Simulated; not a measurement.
**AlGaSiH+ (triplet): correlated methods under varied settings**

Aim: run AlGaSiH+ (triplet) at one geometry under a spread of methods and options, and see what each costs and gives.

Program: an electronic-structure code, Gaussian basis. Level of theory: the settings change from run to run. These are calculated values, not measurements.

28 further runs of the same task are left out: 2 for a known fault of the program, 16 that didn't finish, 10 set aside as unsound or not needed. Runs told in other sessions of the task aren't counted.

## (1) The system

The geometry is a PBE0/def2-TZVP stationary point (not a proven minimum) of the parent state, kept for this charge and spin. No spin-orbit coupling is included. The filled d shell of Ga may be among the frozen orbitals whatever the setting's name suggests.

4 atoms, charge 1, spin multiplicity 3.

Atoms are counted from 1 here; the program's logs count them from 0.

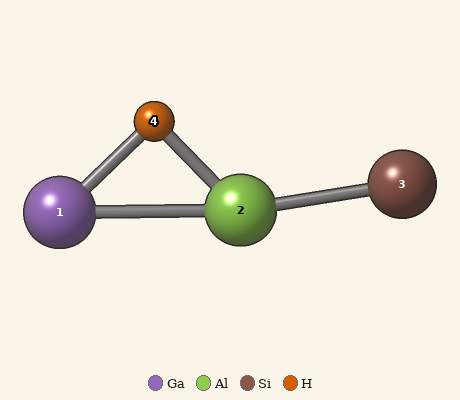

The geometry (gallium purple, aluminium green, silicon brown, hydrogen orange); atoms are numbered from 1 in the order of the file.

## (2) HF (UHF)/cc-pVDZ

Input file in.yaml:

```yaml
crystal:
  periodic: [false, false, false]
  atoms:
    - {symbol: Ga, position_ang: [-0.000001, -0.279644, 2.283217]}
    - {symbol: Al, position_ang: [0.000001, -0.438476, -0.354113]}
    - {symbol: Si, position_ang: [-0.000002, -0.232433, -2.736259]}
    - {symbol: H, position_ang: [0.000003, 0.950553, 0.807155]}
basis:
  gaussian: {orbitals: cc-pVDZ}
total_charge: 1
magnetization: {spin_polarized: true, initial_magnetization: 2}
hamiltonian: {xc: hf}
scf: {lower_state_search: off}
output: {forces: true, orbitals: {seedname: orbitals}}
```

On the command line:

```console
$ dft run in.yaml --threads 1 --pin off --events-out ev --progress --plain --max-ram 2393MiB
```

Output:

```text
Functional definition: HF
  name "HF"
  cite "Fock, Z. Phys. 61, 126 (1930) doi:10.1007/BF01340294"
  parent pbe
  exchange = exact_x
  correlation = 0
these checks for a lower state are left out or cut short: stability, starts, cluster_reference, orbital_swaps, neighbouring_geometries, increment
733 factors; integrals over basis functions are off by at most 1.1e-3 eV
mean field evaluation 1: about -66784.2470 eV, gradient 7.1e0 eV
mean field evaluation 2: about -66784.2519 eV, gradient 7.1e0 eV
mean field evaluation 4: about -66785.2164 eV, gradient 1.5e0 eV
mean field evaluation 8: about -66785.6834 eV, gradient 7.1e-1 eV
mean field evaluation 16: about -66785.7438 eV, gradient 2.5e-6 eV
mean field -66785.74381515 eV, -2454.3308162038 hartree, gradient 2.5e-6 eV, S^2 2.386019; 0 other end points of the search recorded, 0 dependent functions left out
the calculation of the forces begins
reference -66785.74381515 eV, -2454.3308162038 hartree; 30, 28 occupied and 38, 40 virtual orbitals, 733 factors
Total energy: -66785.74381515 eV, -2454.3308162038 hartree
Atom 0 at    -0.000001    -0.279644     2.283217 Å, force    -0.000000    -0.338025     1.433098 eV/Å
Atom 1 at     0.000001    -0.438476    -0.354113 Å, force     0.000002     0.672980     0.351249 eV/Å
Atom 2 at    -0.000002    -0.232433    -2.736259 Å, force    -0.000000     0.031364    -0.726381 eV/Å
Atom 3 at     0.000003     0.950553     0.807155 Å, force    -0.000001    -0.366319    -1.057966 eV/Å
Dipole moment:    -0.000000     0.006681    -0.282414 e Å
Checks for a lower state left out: stability, starts, cluster_reference, orbital_swaps, neighbouring_geometries, increment
```

Wall time 3.1 s (1 thread of Arm Neoverse N1, shared host).

From the report: ⟨S²⟩ of the determinant 2.386 (pure triplet: 2.00).

## (3) MP2 on ROHF/cc-pVDZ

in.yaml: that of step 2 with these lines changed.

```diff
@@ -10,5 +10,4 @@
 total_charge: 1
-magnetization: {spin_polarized: true, initial_magnetization: 2}
-hamiltonian: {xc: hf}
-scf: {lower_state_search: off}
-output: {forces: true, orbitals: {seedname: orbitals}}
+magnetization: {spin_polarized: false, initial_magnetization: 2}
+correlation: {method: mp2, electrons: valence}
+output: {forces: true}
```

Launched as before.

Output:

```text
Functional definition: HF
  name "HF"
  cite "Fock, Z. Phys. 61, 126 (1930) doi:10.1007/BF01340294"
  parent pbe
  exchange = exact_x
  correlation = 0
733 factors; integrals over basis functions are off by at most 1.1e-3 eV
mean field evaluation 1: about -66784.2574 eV, gradient 8.8e0 eV
mean field evaluation 2: about -66784.2622 eV, gradient 8.8e0 eV
mean field evaluation 4: about -66785.1028 eV, gradient 1.3e0 eV
mean field evaluation 8: about -66785.1915 eV, gradient 3.5e-1 eV
mean field evaluation 16: about -66785.3819 eV, gradient 1.1e-4 eV
mean field evaluation 32: about -66784.9464 eV, gradient 1.6e0 eV
mean field evaluation 64: about -66785.2126 eV, gradient 1.3e0 eV
mean field evaluation 96: about -66785.3291 eV, gradient 1.7e0 eV
mean field evaluation 128: about -66785.1095 eV, gradient 6.2e-1 eV
mean field -66785.38192937 eV, -2454.3175171467 hartree, gradient 1.0e-6 eV, S^2 2.000000; 12 other end points of the search recorded, 0 dependent functions left out
mean field evaluation 160: about -66785.0587 eV, gradient 2.6e0 eV
mean field evaluation 192: about -66784.7665 eV, gradient 6.0e0 eV
mean field evaluation 224: about -66785.7062 eV, gradient 6.7e-1 eV
19 core orbitals not correlated: weight in the atoms' cores, before any rotation towards them, 1.000 or more for the frozen orbitals, at most 0.000 for the correlated occupied ones
reference -66785.38192937 eV, -2454.3175171467 hartree; 11, 9 occupied and 38, 40 virtual orbitals, 733 factors
second order -4.46338590 eV of doubles, -0.08771104 eV of singles
the calculation of the forces begins
Total energy: -66789.93302631 eV, -2454.4847668742 hartree
Atom 0 at    -0.000001    -0.279644     2.283217 Å, force    -0.000000    -0.303187     1.051547 eV/Å
Atom 1 at     0.000001    -0.438476    -0.354113 Å, force     0.000001     0.461152     1.066705 eV/Å
Atom 2 at    -0.000002    -0.232433    -2.736259 Å, force    -0.000000     0.097980    -1.221541 eV/Å
Atom 3 at     0.000003     0.950553     0.807155 Å, force    -0.000001    -0.255945    -0.896710 eV/Å
Dipole moment:    -0.000000     0.023170    -0.509783 e Å
```

It took 35 s on 1 thread of Arm Neoverse N1, shared host.

## (4) CCSD(T) on ROHF/6-31G*

in.yaml: that of step 3 with these lines changed.

```diff
@@ -8,6 +8,7 @@
 basis:
-  gaussian: {orbitals: cc-pVDZ}
+  gaussian: {orbitals: "6-31G*"}
 total_charge: 1
 magnetization: {spin_polarized: false, initial_magnetization: 2}
-correlation: {method: mp2, electrons: valence}
+correlation: {method: ccsd_t, electrons: outside_noble_gas}
+scf: {omitted_lower_state_checks: [cluster_reference]}
 output: {forces: true}
```

The command is unchanged.

Output:

```text
Functional definition: HF
  name "HF"
  cite "Fock, Z. Phys. 61, 126 (1930) doi:10.1007/BF01340294"
  parent pbe
  exchange = exact_x
  correlation = 0
these checks for a lower state are left out or cut short: cluster_reference
673 factors; integrals over basis functions are off by at most 1.1e-3 eV
mean field evaluation 1: about -66776.5934 eV, gradient 8.5e0 eV
mean field evaluation 2: about -66776.6140 eV, gradient 8.5e0 eV
mean field evaluation 4: about -66777.3826 eV, gradient 1.4e0 eV
mean field evaluation 8: about -66777.4744 eV, gradient 4.4e-1 eV
mean field evaluation 16: about -66777.6515 eV, gradient 1.2e0 eV
mean field evaluation 32: about -66775.5368 eV, gradient 5.1e-2 eV
mean field evaluation 64: about -66777.4196 eV, gradient 2.4e-1 eV
mean field evaluation 96: about -66777.5474 eV, gradient 1.6e0 eV
mean field evaluation 128: about -66775.9749 eV, gradient 8.3e0 eV
mean field evaluation 160: about -66777.4524 eV, gradient 4.3e-1 eV
mean field evaluation 192: about -66777.4205 eV, gradient 4.2e-1 eV
mean field evaluation 224: about -66777.6849 eV, gradient 3.3e-6 eV
mean field -66777.68491411 eV, -2454.0346570531 hartree, gradient 3.3e-6 eV, S^2 2.000000; 14 other end points of the search recorded, 0 dependent functions left out
24 core orbitals not correlated: weight in the atoms' cores, before any rotation towards them, 1.000 or more for the frozen orbitals, at most 0.000 for the correlated occupied ones
reference -66777.68491411 eV, -2454.0346570531 hartree; 6, 4 occupied and 45, 47 virtual orbitals, 673 factors
second order -3.68367429 eV of doubles, -0.08009092 eV of singles
cycle   1  -4.54302961 eV  change   -7.8e-1 eV  update   1.1e-1
cycle   2  -4.94054189 eV  change   -4.0e-1 eV  update   5.1e-2
cycle   3  -4.99674059 eV  change   -5.6e-2 eV  update   2.9e-2
cycle   4  -5.00997149 eV  change   -1.3e-2 eV  update   2.0e-2
cycle   5  -5.02587217 eV  change   -1.6e-2 eV  update   1.6e-2
cycle   6  -5.03636198 eV  change   -1.0e-2 eV  update   1.1e-2
cycle   7  -5.04563521 eV  change   -9.3e-3 eV  update   8.3e-3
cycle   8  -5.05599190 eV  change   -1.0e-2 eV  update   5.0e-3
cycle   9  -5.05710191 eV  change   -1.1e-3 eV  update   2.9e-3
cycle  10  -5.05692841 eV  change    1.7e-4 eV  update   1.5e-3
cycle  11  -5.05762518 eV  change   -7.0e-4 eV  update   8.7e-4
cycle  12  -5.05766807 eV  change   -4.3e-5 eV  update   4.3e-4
cycle  13  -5.05776858 eV  change   -1.0e-4 eV  update   2.3e-4
cycle  14  -5.05769325 eV  change    7.5e-5 eV  update   1.2e-4
cycle  15  -5.05763758 eV  change    5.6e-5 eV  update   6.3e-5
cycle  16  -5.05763629 eV  change    1.3e-6 eV  update   3.6e-5
cycle  17  -5.05764711 eV  change   -1.1e-5 eV  update   2.3e-5
cycle  18  -5.05765203 eV  change   -4.9e-6 eV  update   1.2e-5
cycle  19  -5.05764833 eV  change    3.7e-6 eV  update   7.3e-6
cycle  20  -5.05764305 eV  change    5.3e-6 eV  update   4.7e-6
cycle  21  -5.05764098 eV  change    2.1e-6 eV  update   2.9e-6
cycle  22  -5.05764159 eV  change   -6.1e-7 eV  update   1.6e-6
cycle  23  -5.05764236 eV  change   -7.6e-7 eV  update   9.9e-7
cycle  24  -5.05764311 eV  change   -7.6e-7 eV  update   6.2e-7
cycle  25  -5.05764315 eV  change   -3.3e-8 eV  update   3.8e-7
cycle  26  -5.05764311 eV  change    4.2e-8 eV  update   2.7e-7
cycle  27  -5.05764323 eV  change   -1.3e-7 eV  update   2.1e-7
cycle  28  -5.05764332 eV  change   -9.2e-8 eV  update   1.7e-7
cycle  29  -5.05764343 eV  change   -1.1e-7 eV  update   1.3e-7
perturbative correction -0.23277045 eV, -0.0085541564 hartree
the calculation of the forces begins
Total energy: -66782.97532800 eV, -2454.2290761774 hartree
Atom 0 at    -0.000001    -0.279644     2.283217 Å, force    -0.000001    -0.349155     1.357708 eV/Å
Atom 1 at     0.000001    -0.438476    -0.354113 Å, force     0.000001     0.493400     0.201814 eV/Å
Atom 2 at    -0.000002    -0.232433    -2.736259 Å, force    -0.000000     0.038862    -0.612454 eV/Å
Atom 3 at     0.000003     0.950553     0.807155 Å, force    -0.000001    -0.183106    -0.947068 eV/Å
Dipole moment:     0.000000     0.091871    -0.455776 e Å
Checks for a lower state left out: cluster_reference
```

Run time: 40 s. Hardware: 1 thread of Arm Neoverse N1, shared host.

From the report: correlation -5.2904 eV; T1 0.079; largest double amplitude 0.06.

## (5) All runs side by side

```
                 level         correlated  functions  energy (eV)   time
      HF (UHF)/cc-pVDZ                            68  -66785.7438  3.1 s
   MP2 on ROHF/cc-pVDZ            valence         68  -66789.9330   35 s
CCSD(T) on ROHF/6-31G*  outside noble gas         75  -66782.9753   40 s
```

## (6) Summary of results

| quantity | value |
| --- | --- |
| runs | 3 |
| quickest | HF (UHF)/cc-pVDZ, 3.1 s |
| slowest | CCSD(T) on ROHF/6-31G*, 40 s |

What this shows: Total energies in different bases, with other cores or another treatment of relativity can't be set against each other. «valence» and «outside noble gas» are the program's key words; the logs give how many orbitals each freezes, and for Ga to Kr the 3d shell needn't follow the word's plain sense. CCSD(T) on ROHF/6-31G* took 13 times as long as HF (UHF)/cc-pVDZ; the jobs differ in more than the method.
